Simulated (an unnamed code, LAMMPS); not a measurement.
# A vacancy of O at several sites of glassy 41CaO-59Al2O3 (mol %) (109 atoms): runs compared

At which site of glassy 41CaO-59Al2O3 (mol %) (109 atoms) does a vacancy of O cost least, and what about the site decides it?

Computed with the unnamed code: Kohn-Sham DFT, PBE, PAW (set soft_2), plane waves.

## 1. The cell as built

The cell holds 109 atoms: 12 Ca, 34 Al and 63 O. Cell: a = 10.766 Å, b = 10.766 Å, c = 10.766 Å, α = 90.0°, β = 90.0°, γ = 90.0°. 109 atoms (12 Ca, 34 Al, 63 O) placed at random at 3.15 g/cm³, melted at 4000 K for 10 ps at fixed volume with the Morse and Coulomb pair potential with partial charges (Pedone, Malavasi, Menziani, Cormack and Segre, J. Phys. Chem. B 110, 11780 (2006)). Quenched from 4000 K to 300 K at 10 K/ps and fixed volume, held 10 ps at zero pressure.

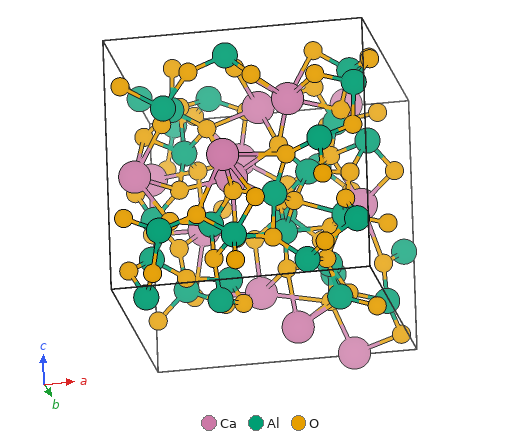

The cell as built. Some periodic images of atoms are drawn too.

What the set-up can't give: The quench rate of 10 K/ps is many orders above laboratory rates, so the cell is likely richer in defects and strain than a real sample. The starting topology of bonds comes from the classical model, and needn't be the one that DFT or experiment would give. Sampling is at Γ alone, for a cell whose shortest periodic width is 11 Å.

## 2. The reference run

The reference is a single point at the end of the relaxation.

Every defect cell starts from the geometry of this run and is relaxed in the fixed cell.

Its input, with most atom lines left out:

```yaml
crystal:
  lattice:
    - [10.76636, 0.0, 0.0]
    - [0.0, 10.76636, 0.0]
    - [0.0, 0.0, 10.76636]
  atoms:
    - { symbol: Ca, position: [0.50311, 0.48687, 0.85204] }
    - { symbol: Ca, position: [0.7522, 0.98894, 0.01526] }
    - { symbol: Ca, position: [0.39729, 0.41637, 0.56179] }
    - { symbol: Ca, position: [0.65944, 0.23058, 0.75265] }
    - { symbol: Ca, position: [0.22533, 0.82529, 0.49341] }
    - { symbol: Ca, position: [0.84193, 0.73752, 0.51234] }
    - { symbol: Ca, position: [0.45267, 0.83706, 0.25368] }
    [... atom lines 8 to 109 left out ...]
kpoints:
  mp_grid: { grid: [1, 1, 1] }
hamiltonian:
  xc: pbe
scf:
  occupations: { method: fermi_dirac, width: 0.025 }
output:
  forces: true
  stress: true
  populations: true
  dos:
    method: { smearing: { sigma: 0.15 } }
    de: 0.1
    projected: { site_lists: { Al: [Al], Ca: [Ca], O: [O] } }
  eigenvalues: true
  write_density: true
  write_potential: true
  volumetric_format: npy
  elf: true
```

```
free energy per atom   : -697.1086 eV/atom
r.m.s. force component : 0.00672 eV/Å
pressure               : 5.311 GPa
```

Filled and empty levels are parted by 3.80 eV (at Γ alone); a semilocal functional tends to put such gaps too low. In a disordered cell it changes from sample to sample, and tail or defect levels can set it.

## 3. The runs

Each row is one run, on 4 threads of Arm Neoverse V1, shared host. The free energy is the program's total, comparable only between runs with the same functional, potentials and atoms.

| run | atoms | outcome | ionic steps, all passes | free energy (eV) | time | host memory (GiB) |
| --- | --- | --- | --- | --- | --- | --- |
| Single point at the start | 109 | converged | - | -75976.893 | 15 s | 1.6 |
| Relaxation | 109 | converged | 10 | -75984.838 | 2 min | 1.6 |
| Single point at the relaxed geometry | 109 | converged | - | -75984.838 | 26 s | 1.7 |
| Vacancy of O, site O101 | 108 | converged | 6 | -75413.968 | 3.7 min | 2.8 |
| Vacancy of O, site O96 | 108 | converged | 7 | -75413.975 | 4.5 min | 2.8 |
| Vacancy of O, site O71 | 108 | converged | 6 | -75413.889 | 3.9 min | 2.7 |
| Vacancy of O, site O74 | 108 | converged | 12 | -75414.035 | 7 min | 2.7 |
| Vacancy of O, site O108 | 108 | converged | 8 | -75414.256 | 4.7 min | 2.8 |
| Vacancy of O, site O51 | 108 | converged | 8 | -75414.014 | 4.5 min | 2.7 |

In some runs the program notes that starting moments were not kept.

The surroundings of site O108, the cheapest one, after relaxation: 12 atoms, nearest first, with positions taken from that point. Atoms keep their numbers of the cell before the removal, where the removed atom was number 108.

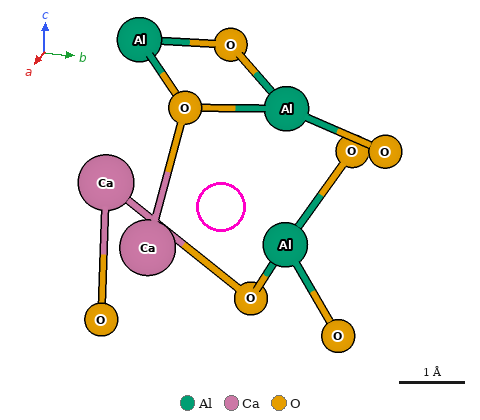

The atoms of the table, within 3.0 Å (arrows a, b, c point along x, y, z); some may hide others. A ring marks the centre wherever it is empty.

| atom | x | y | z | distance (Å) | bonds |
| --- | --- | --- | --- | --- | --- |
| Al22 | -0.92 | 0.82 | -0.83 | 1.48 | 3 |
| Al16 | 0.01 | 0.99 | 1.73 | 1.99 | 4 |
| Ca3 | 2.20 | -0.59 | -0.02 | 2.27 | 5 |
| O50 | 1.28 | -0.30 | 2.01 | 2.40 | 4 |
| O82 | -1.39 | -0.29 | 2.15 | 2.58 | 3 |
| O48 | -2.06 | 1.54 | 0.41 | 2.61 | 4 |
| O66 | -0.09 | 1.92 | -1.91 | 2.71 | 3 |
| Ca12 | -1.52 | -2.22 | -0.39 | 2.72 | 4 |
| O100 | 0.10 | -1.81 | -2.04 | 2.73 | 3 |
| Al31 | -0.02 | -1.40 | 2.56 | 2.91 | 4 |
| O60 | -2.01 | 0.03 | -2.17 | 2.96 | 3 |
| O87 | 0.34 | 2.67 | 1.34 | 3.01 | 4 |

The column of bonds counts only the pairs O-Al within 2.38 Å, O-Ca within 2.83 Å; other neighbours, such as metal atoms beside each other in a compound, aren't counted, and periodic images can show an atom twice.

## 4. The sites compared

All these cells hold the same atoms, so their energies can be compared with no chemical potential.

| site | neighbours | mean distance (Å) | atoms within 6 Å | energy over the best site (eV) | before relaxation (eV) | gain on relaxing (eV) |
| --- | --- | --- | --- | --- | --- | --- |
| O108 | Ca2Al2 | 2.12 | 78 | 0.00 | 0.00 | 0.35 |
| O74 | Al3 | 1.81 | 84 | 0.22 | 0.43 | 0.56 |
| O51 | Al3 | 1.91 | 78 | 0.24 | 0.25 | 0.35 |
| O96 | Ca3Al2 | 2.32 | 73 | 0.28 | 0.16 | 0.23 |
| O101 | Al3 | 1.85 | 77 | 0.29 | 0.21 | 0.27 |
| O71 | CaAl2 | 2.03 | 79 | 0.37 | 0.16 | 0.15 |

Neighbours are those of the relaxed host within 2.33 Å (O-Al), 2.83 Å (O-Ca); other pairs aren't counted.

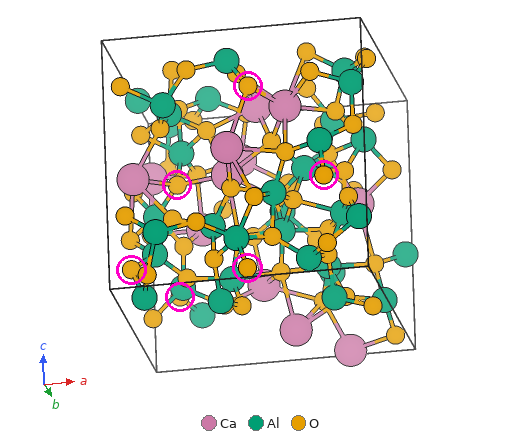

The relaxed cell with the tried sites ringed. Some periodic images of atoms are drawn too.

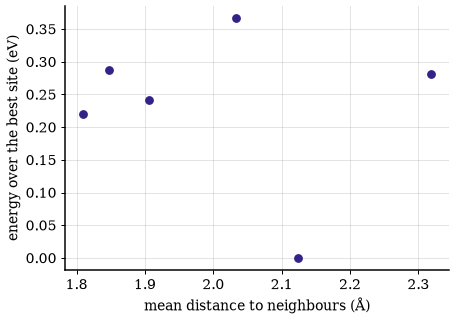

Site energy against the site's surroundings.

## 5. What came out

The cheapest site is O108 (4 neighbours, Ca2Al2); the dearest, O71 (3 neighbours, CaAl2), costs 0.37 eV more. By coordination the energies over the best site are 0.22 to 0.37 eV with 3 neighbours, 0.00 eV with 4 neighbours and 0.28 eV with 5 neighbours. Relaxation gains 0.15 to 0.56 eV and leaves the best site the same.

Caveats: Defects are neutral and interact with their images. The reference ran with fermi-dirac smearing of 0.025 eV, but 6 of the 6 defect cells with fermi-dirac smearing of 0.025 eV, spin polarised. In a disordered cell the relaxation can also rearrange atoms far from the site. In the spin-polarised runs the search for a state of lower energy was switched off. Only 6 of the 63 O sites were tried; unless symmetry makes the others alike to these, a cheaper one may exist. The pressure of 5.3 GPa shows the cell to be compressed for this functional.

The DFT runs together took 31 min of wall time.

[Logs are printed without paths, hosts, clocks, repeated set-up lines and the standing remarks that a program may print on its own settings, such as how far it seeks lower states.]

[Hosts, paths, dates, database ids (printed as entryN), source tags and the programs' standing remarks are cut or masked in the printed files.]
